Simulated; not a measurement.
## SrHfO3, mode at q = (-0.5, -0.5, -0.5) of 175.8i cm⁻¹, pattern of space group no. 74: energy from the parent against largest atomic shift, fitted and tested on a withheld row

System: SrHfO3, mode at q = (-0.5, -0.5, -0.5) of 175.8i cm⁻¹, pattern of space group no. 74, 2 Sr, 2 Hf and 6 O in the cell. Cell as run: a = 5.807, b = 5.807, c = 5.807 Å, angles 90.0, 60.0, 60.0°, 10 atoms. From the study “What SrHfO3 (Pm-3m) distorts into”.

Method: DFT PBEsol, scalar-relativistic, plane waves, PAW; PAW set soft_1. Settings shared by all rows: cutoff 420 eV. Each path keeps the symmetry of its pattern, so a lower phase may lie along a pattern not tried. Spin-orbit coupling is left out, which can matter for the heavy elements here.

Computed values, one withheld:

```csv
largest atomic shift (Å),energy from the parent (meV/atom)
0,0.00
0.04,-0.58
0.08,-2.29
0.14,?
0.22,-15.28
0.32,-27.07
0.45,-35.17
0.6,-14.12
```

Fit the rows given and predict the energy from the parent at largest atomic shift = 0.14 Å.

**Law.** Measured from the parent, where it is zero, the energy is expanded in even powers of the amplitude, as for a mode whose two signs are alike. In symbols, E = c2 u² + c4 u⁴ + c6 u⁶, with energy from the parent in meV/atom.

**Fit.** Least squares on 6 rows gives c2 = -361.893, c4 = 972.386 and c6 = -211.344.

```csv
largest atomic shift (Å),computed,fit,computed − fit
0.04,-0.58,-0.577,-0.003
0.08,-2.29,-2.276,-0.014
0.22,-15.28,-15.262,-0.018
0.32,-27.07,-27.089,0.019
0.45,-35.17,-35.164,-0.006
0.6,-14.12,-14.121,0.001
```

The quadratic term is negative, so the parent is unstable along this mode; the fit's minimum lies at u = 0.446 Å, 35.2 meV/atom down.

**Prediction.** At largest atomic shift = 0.14 Å the law predicts -6.721 meV/atom. The computed value is -6.74 meV/atom, 0.019 below the prediction. The row lies between fitted rows, so this is an interpolation. The miss is 1.5 times the rms residual of the fit, 0.012.

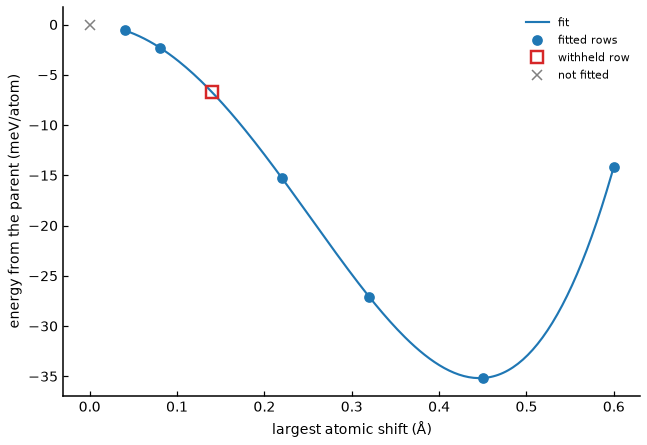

The rows, the fitted law and the withheld row.

Wall times in the study that this comes from, which may hold more runs than are used here (PBEsol, SrHfO3, cutoff 420 eV), all on 4 threads of Arm Neoverse V1, shared host:

| run | atoms | k-mesh | q-mesh | runs | wall time |
| --- | --- | --- | --- | --- | --- |
| SCF | 5 | 4×4×4 | – | 1 | 0.84 s |
| cell relaxation | 5 | 6×6×6 | – | 1 | 4.5 s |
| cell relaxation | 5 | 8×8×8 | – | 1 | 5.7 s |
| DFPT phonons and Raman tensors | 5 | 8×8×8 | – | 1 | 3.3 min |
| DFPT phonons | 5 | 8×8×8 | 4×4×4 | 3 | 17 to 19 min each |
| SCF | 5 | 8×8×8 | – | 2 | 1.7 to 2.1 s each |
| SCF | 10 | 6×6×6 | – | 24 | 3.2 to 9.2 s each |
| cell relaxation | 10 | 6×6×6 | – | 4 | 12 to 44 s each |

[Logs are printed without paths, hosts, clocks, repeated set-up lines and the standing remarks that a program may print on its own settings, such as how far it seeks lower states.]

[Hosts, paths, dates, database ids (printed as entryN), source tags and the programs' standing remarks are cut or masked in the printed files.]
